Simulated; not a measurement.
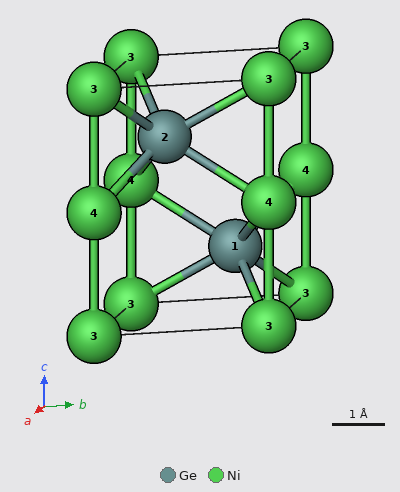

**Figure 1.** The structure as given in the input (ball-and-stick view of the cell of the calculation, seen slightly off an axis; atoms are numbered from 1 in the order of the input). An atom can appear more than once, as a periodic image.

# Geometry relaxation, with input and output: NiGe (part 1 of 2)

- system: NiGe (P6₃/mmc, 4 atoms in the cell)
- method: DFT r2SCAN, scalar-relativistic, plane waves, PAW, no spin polarisation

The structure was made by swapping elements on the sites of another compound; it need not be a known phase. It belongs to a series of runs on one base structure; here: Pt -> Ni, Sn -> Ge on all its sites, cell and atoms relaxed. Figures and captions count atoms from 1; the log counts them from 0 in places.

Input file
```yaml
crystal:
  lattice:
    - [3.5971683129, 0.0, 0.0]
    - [-1.7985841565, 3.1152391407, 0.0]
    - [0.0, 0.0, 4.9075797086]
  atoms:
    - { symbol: Ge, position: [0.3333333333, 0.6666666667, 0.25] }
    - { symbol: Ge, position: [0.6666666667, 0.3333333333, 0.75] }
    - { symbol: Ni, position: [0.0, 0.0, 0.0] }
    - { symbol: Ni, position: [0.0, 0.0, 0.5] }
basis:
  ecutwfc: 500
kpoints:
  mp_grid: { grid: [12, 12, 10] }
hamiltonian:
  xc: r2scan
scf:
  occupations: { method: gaussian, width: 0.1 }
output:
  forces: true
  stress: true
  eigenvalues: true
relax:
  adjacent_minimum: "off"
  f_tol: 0.01
  max_steps: 60
  cell: { stress_tol: 0.1 }
```

Run as:
```bash
dft run input.yaml --threads 1 --pin off --max-ram 2560MiB --backend cpu --events-out ev --progress --plain --runs-dir out
```

The program's output
```
Engine: dft, x86_64-unknown-linux-gnu
Pseudopotentials: kind: paw
Pseudopotential: Ge, paw, valence charge 14, recommended cutoff 500 eV (meta_gga), Ge.paw
Pseudopotential: Ni, paw, valence charge 18, recommended cutoff 500 eV (meta_gga), Ni.paw
Functional definition: r2SCAN
  parameter k0 = 0.174
  parameter k1 = 0.065
  parameter a1 = 4.9479
  exchange = r2scan_x(k0 = k0, k1 = k1, a1 = a1)
  correlation = r2scan_c
Crystal: 4 atoms, lattice volume = 54.995 Å³
Basis set: ecut = 500 eV, 1397 PW (Γ), exchange–correlation on 108×108×144 points (64 copies of the dense FFT grid, shifted against one another)
Bands: 39, of which v1, the nominal top of the filled ones, is band 32 counted from 1 (31 counted from 0)
Symmetry: 24 space group operations
Space group: P63/mmc (ITA 194), of the structure as read, at distance tolerance 3.8e-5 Å
k-points: 114 of 1440
Non-local potential: Ge, projectors of the file, l = 0: 2, l = 1: 2, l = 2: 3, l = 3: 1
Non-local potential: Ni, projectors of the file, l = 0: 3, l = 1: 2, l = 2: 3, l = 3: 1
PAW form: soft (Blöchl's): semilocal exchange-correlation on the pseudo side does not see the compensation charge
PAW frozen core: Ge, regenerated for the run's functional (the file was generated under x = pbe(κ = 0.804, μ = 0.2195149727645171), c = pbe(β = 0.06672455060314922))
PAW frozen core: Ni, regenerated for the run's functional (the file was generated under x = pbe(κ = 0.804, μ = 0.2195149727645171), c = pbe(β = 0.06672455060314922))
PAW one-centre angular grid: Ge, 590 points (default); XC on 160 Gauss nodes
PAW one-centre angular grid: Ni, 590 points (default); XC on 160 Gauss nodes
Initial density: superposition of atomic densities (neutral atoms: chi_scale 0, normalization atom), corrected by the library's trained network
Initial wavefunctions: pseudopotential atomic-orbital guess
Functional: x = r2scan, c = r2scan; τ floored in thin density (d = 2e-4 eV/Å³)
SCF iter   1: F=—  HF=-20297.211678 eV  |F-HF|=—  |Δ(HF+E_count)|=         —  Δρ=2.06e-2  dr2=1.66e-1  dr2_τ=9.56e-2  ethr=1.77e-3  ⟨swp⟩=5.6  Hψ=15819  notcnv=0  defer=45
preconditioner: auto → Kerker (q_TF=auto, 2.798 Å⁻¹)  [metal: Δε(μ)=0.038 eV  Ē_g=17.901 eV  σ=0.100 eV  W_gap=0.21  n_scr=22 (ndim 8)  ℏωp=34.7 eV  f_vac=0.005  D(μ)=1.70/eV (n_scr^D=8)]
SCF iter   2: F=—  HF=-20297.349986 eV  |F-HF|=—  |Δ(HF+E_count)|=   1.38e-1  Δρ=1.26e-2  dr2=4.36e-2  dr2_τ=1.03e-3  ethr=2.59e-4  ⟨swp⟩=2.2  Hψ=9184  notcnv=0  defer=205
SCF iter   3: F=—  HF=-20297.342782 eV  |F-HF|=—  |Δ(HF+E_count)|=   7.20e-3  Δρ=7.52e-3  dr2=2.45e-2  dr2_τ=7.04e-5  ethr=6.82e-5  ⟨swp⟩=2.0  Hψ=8186  notcnv=0  defer=205
SCF iter   4: F=—  HF=-20297.340283 eV  |F-HF|=—  |Δ(HF+E_count)|=   2.50e-3  Δρ=1.91e-3  dr2=1.91e-3  dr2_τ=3.83e-5  ethr=3.83e-5  ⟨swp⟩=1.0  Hψ=4249  notcnv=0  defer=205
SCF iter   5: F=—  HF=-20297.340258 eV  |F-HF|=—  |Δ(HF+E_count)|=   2.43e-5  Δρ=1.14e-3  dr2=4.58e-4  dr2_τ=3.78e-6  ethr=2.98e-6  ⟨swp⟩=2.4  Hψ=7228  notcnv=0  defer=205
SCF iter   6: F=—  HF=-20297.340413 eV  |F-HF|=—  |Δ(HF+E_count)|=   1.54e-4  Δρ=7.31e-4  dr2=2.75e-4  dr2_τ=1.00e-6  ethr=7.15e-7  ⟨swp⟩=2.0  Hψ=5593  notcnv=0  defer=205
SCF iter   7: F=—  HF=-20297.340411 eV  |F-HF|=—  |Δ(HF+E_count)|=   1.96e-6  Δρ=5.37e-4  dr2=1.26e-4  dr2_τ=9.19e-7  ethr=4.30e-7  ⟨swp⟩=1.0  Hψ=4254  notcnv=0  defer=205
SCF iter   8: F=—  HF=-20297.340405 eV  |F-HF|=—  |Δ(HF+E_count)|=   5.57e-6  Δρ=9.63e-5  dr2=4.18e-6  dr2_τ=5.75e-8  ethr=1.97e-7  ⟨swp⟩=1.2  Hψ=4295  notcnv=0  defer=205
SCF iter   9: F=—  HF=-20297.340409 eV  |F-HF|=—  |Δ(HF+E_count)|=   3.50e-6  Δρ=1.51e-5  dr2=9.48e-8  dr2_τ=1.40e-9  ethr=1.56e-10  ⟨swp⟩=9.0  Hψ=23591  notcnv=0
SCF iter  10: F=-20297.340409 eV  HF=-20297.340409 eV  |F-HF|=1.49e-10  |Δ(HF+E_count)|=   6.78e-9  Δρ=1.70e-6  dr2=6.74e-10  dr2_τ=2.41e-11  ethr=1.48e-10  ⟨swp⟩=3.0  Hψ=16255  notcnv=0
SCF 1 converged in 10 iterations: F = -20297.340409 eV  dr2 = 6.74e-10
  greatest PAW one-centre occupation: 1.001 electrons in one spin orbital (limit 2), on the Ni atom at site 2 (counted from 0), in its partial waves of l = 1
relax step   1: F+E_penalty+E_count = -20297.34040873 eV  Δ(F+E_penalty+E_count) = +0.000e0 eV  max|allowed force component| = 7.575e-17 eV/Å  Δτ_max = 0.0000 Å  P = +0.013 GPa  Ω = 54.995 Å³  (10 SCF iters, dr2 threshold 1.00e-7 eV, accepted)
Crystal: 4 atoms, lattice volume = 55.014 Å³
Initial density: handed on by an earlier stage of this run
Initial wavefunctions: those handed on with the density
iter 1 solved again at ethr=8.62e-8 eV; its pass at ethr=3.10e-3 eV (dr2=5.51e-5 eV) is discarded
SCF iter   1: F=—  HF=-20297.341106 eV  |F-HF|=—  |Δ(HF+E_count)|=         —  Δρ=4.83e-4  dr2=7.34e-5  dr2_τ=3.80e-4  ethr=8.62e-8  ⟨swp⟩=3.0  Hψ=22799  notcnv=0
preconditioner: auto → Kerker (q_TF=auto, 2.798 Å⁻¹)  [metal: Δε(μ)=0.048 eV  Ē_g=17.790 eV  σ=0.100 eV  W_gap=0.27  n_scr=22 (ndim 8)  ℏωp=34.7 eV  f_vac=0.006  D(μ)=1.67/eV (n_scr^D=8)]
SCF iter   2: F=—  HF=-20297.341586 eV  |F-HF|=—  |Δ(HF+E_count)|=   4.80e-4  Δρ=2.92e-4  dr2=2.16e-5  dr2_τ=5.74e-7  ethr=8.62e-8  ⟨swp⟩=2.2  Hψ=8113  notcnv=0
SCF iter   3: F=—  HF=-20297.341593 eV  |F-HF|=—  |Δ(HF+E_count)|=   7.51e-6  Δρ=3.19e-4  dr2=3.89e-5  dr2_τ=1.66e-7  ethr=3.38e-8  ⟨swp⟩=2.3  Hψ=7422  notcnv=0
SCF iter   4: F=—  HF=-20297.341588 eV  |F-HF|=—  |Δ(HF+E_count)|=   4.73e-6  Δρ=1.00e-4  dr2=3.73e-6  dr2_τ=3.52e-8  ethr=3.38e-8  ⟨swp⟩=2.0  Hψ=5668  notcnv=0
SCF iter   5: F=—  HF=-20297.341588 eV  |F-HF|=—  |Δ(HF+E_count)|=   5.83e-7  Δρ=3.59e-5  dr2=5.75e-7  dr2_τ=8.34e-9  ethr=5.83e-9  ⟨swp⟩=2.0  Hψ=5572  notcnv=0
SCF iter   6: F=-20297.341588 eV  HF=-20297.341588 eV  |F-HF|=1.85e-8  |Δ(HF+E_count)|=   2.74e-8  Δρ=1.09e-5  dr2=6.43e-8  dr2_τ=8.07e-10  ethr=6.25e-10  ⟨swp⟩=5.1  Hψ=18847  notcnv=0
SCF 2 converged in 6 iterations: F = -20297.341588 eV  dr2 = 6.43e-8
  greatest PAW one-centre occupation: 1.001 electrons in one spin orbital (limit 2), on the Ni atom at site 3 (counted from 0), in its partial waves of l = 1
relax step   2: F+E_penalty+E_count = -20297.34158779 eV  Δ(F+E_penalty+E_count) = -1.179e-3 eV  max|allowed force component| = 7.170e-17 eV/Å  Δτ_max = 0.0000 Å  P = -0.009 GPa  Ω = 55.014 Å³  energy of the carried Pulay correction = -2.497e-5 eV  (6 SCF iters, dr2 threshold 4.00e-7 eV, accepted)
Crystal: 4 atoms, lattice volume = 55.017 Å³
iter 1 solved again at ethr=5.60e-8 eV; its pass at ethr=3.10e-3 eV (dr2=3.58e-5 eV) is discarded
SCF iter   1: F=—  HF=-20297.341578 eV  |F-HF|=—  |Δ(HF+E_count)|=         —  Δρ=3.58e-4  dr2=4.52e-5  dr2_τ=2.05e-4  ethr=5.60e-8  ⟨swp⟩=3.0  Hψ=22408  notcnv=0
preconditioner: auto → Kerker (q_TF=auto, 2.798 Å⁻¹)  [metal: Δε(μ)=0.048 eV  Ē_g=17.789 eV  σ=0.100 eV  W_gap=0.26  n_scr=22 (ndim 8)  ℏωp=34.7 eV  f_vac=0.006  D(μ)=1.67/eV (n_scr^D=8)]
SCF iter   2: F=—  HF=-20297.341830 eV  |F-HF|=—  |Δ(HF+E_count)|=   2.53e-4  Δρ=2.18e-4  dr2=1.33e-5  dr2_τ=3.07e-7  ethr=5.60e-8  ⟨swp⟩=2.1  Hψ=8107  notcnv=0
SCF iter   3: F=—  HF=-20297.341835 eV  |F-HF|=—  |Δ(HF+E_count)|=   4.24e-6  Δρ=2.59e-4  dr2=2.62e-5  dr2_τ=1.09e-7  ethr=2.07e-8  ⟨swp⟩=2.0  Hψ=7778  notcnv=0
SCF iter   4: F=—  HF=-20297.341831 eV  |F-HF|=—  |Δ(HF+E_count)|=   3.32e-6  Δρ=7.27e-5  dr2=2.04e-6  dr2_τ=1.85e-8  ethr=2.07e-8  ⟨swp⟩=2.0  Hψ=5673  notcnv=0
SCF iter   5: F=-20297.341831 eV  HF=-20297.341831 eV  |F-HF|=5.88e-8  |Δ(HF+E_count)|=   3.37e-7  Δρ=2.78e-5  dr2=3.04e-7  dr2_τ=5.82e-9  ethr=6.25e-10  ⟨swp⟩=4.6  Hψ=19848  notcnv=0
SCF 3 converged in 5 iterations: F = -20297.341831 eV  dr2 = 3.04e-7
relax step   3: F+E_penalty+E_count = -20297.34183086 eV  Δ(F+E_penalty+E_count) = -2.431e-4 eV  max|allowed force component| = 3.354e-17 eV/Å  Δτ_max = 0.0000 Å  P = +0.008 GPa  Ω = 55.017 Å³  energy of the carried Pulay correction = -3.481e-5 eV  (5 SCF iters, dr2 threshold 4.00e-7 eV, accepted)
Initial wavefunctions: pseudopotential atomic-orbital guess (no wavefunctions were taken with the density)
iter 1 solved again at ethr=7.12e-8 eV; its pass at ethr=3.10e-3 eV (dr2=4.56e-5 eV) is discarded
SCF iter   1: F=—  HF=-20297.341863 eV  |F-HF|=—  |Δ(HF+E_count)|=         —  Δρ=3.79e-5  dr2=3.65e-7  dr2_τ=1.11e-7  ethr=7.12e-8  ⟨swp⟩=3.8  Hψ=28883  notcnv=0
preconditioner: auto → Kerker (q_TF=auto, 2.798 Å⁻¹)  [metal: Δε(μ)=0.048 eV  Ē_g=17.789 eV  σ=0.100 eV  W_gap=0.27  n_scr=22 (ndim 8)  ℏωp=34.7 eV  f_vac=0.006  D(μ)=1.67/eV (n_scr^D=8)]
SCF iter   2: F=—  HF=-20297.341866 eV  |F-HF|=—  |Δ(HF+E_count)|=   2.63e-6  Δρ=2.14e-5  dr2=1.54e-7  dr2_τ=9.33e-9  ethr=5.70e-10  ⟨swp⟩=2.0  Hψ=7407  notcnv=0
SCF iter   3: F=—  HF=-20297.341866 eV  |F-HF|=—  |Δ(HF+E_count)|=   7.64e-8  Δρ=3.38e-5  dr2=4.51e-7  dr2_τ=1.71e-9  ethr=2.40e-10  ⟨swp⟩=2.0  Hψ=7875  notcnv=0  recentre
SCF iter   4: F=—  HF=-20297.341866 eV  |F-HF|=—  |Δ(HF+E_count)|=   5.53e-8  Δρ=5.41e-6  dr2=1.02e-8  dr2_τ=4.06e-10  ethr=2.40e-10  ⟨swp⟩=2.0  Hψ=5714  notcnv=0
SCF iter   5: F=—  HF=-20297.341866 eV  |F-HF|=—  |Δ(HF+E_count)|=   3.78e-9  Δρ=5.27e-6  dr2=9.76e-9  dr2_τ=2.95e-11  ethr=1.59e-11  ⟨swp⟩=2.0  Hψ=6061  notcnv=0
SCF iter   6: F=-20297.341866 eV  HF=-20297.341866 eV  |F-HF|=4.00e-11  |Δ(HF+E_count)|=  8.80e-10  Δρ=6.92e-7  dr2=1.47e-10  dr2_τ=1.39e-12  ethr=1.00e-12  ⟨swp⟩=4.2  Hψ=20780  notcnv=0
SCF 4 converged in 6 iterations: F = -20297.341866 eV  dr2 = 1.47e-10
relax step   4: F+E_penalty+E_count = -20297.34186577 eV  Δ(F+E_penalty+E_count) = -3.491e-5 eV  max|allowed force component| = 2.313e-17 eV/Å  Δτ_max = 0.0000 Å  P = +0.007 GPa  Ω = 55.017 Å³  stress off target by 1.83e-2 GPa  SCF on the basis re-selected at this cell (its energy is not comparable with the rows above)  (6 SCF iters)
```

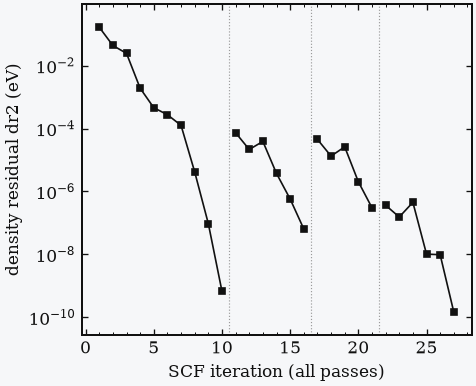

**Figure 2.** Convergence of the self-consistent field: density residual dr2 against the SCF iteration. The dotted lines part the SCF passes of the relaxation: geometry steps, rejected trials and re-solves on a re-selected basis. The passes take 10, 6, 5 and 6 iterations.

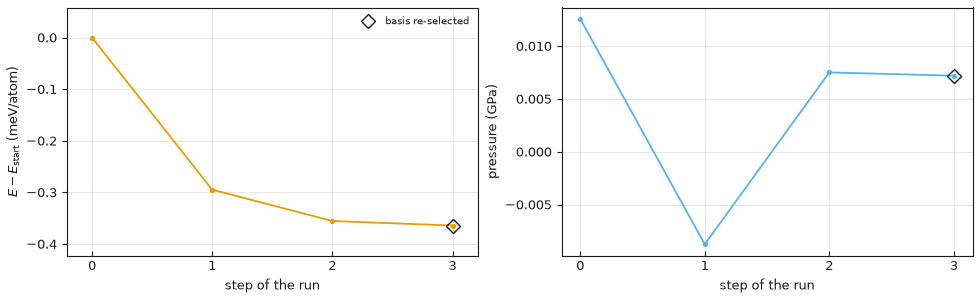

**Figure 3.** Progress of the relaxation, step by step (the first geometry is step 0 here and step 1 in the log).

Time and hardware: the r2SCAN cell relaxation behind this (4 atoms in its input) took 1.8 min on one thread of virtual AMD Turin (Zen 5), with a peak memory of 0.68 GiB. The host was shared with other jobs. The program was a development build.
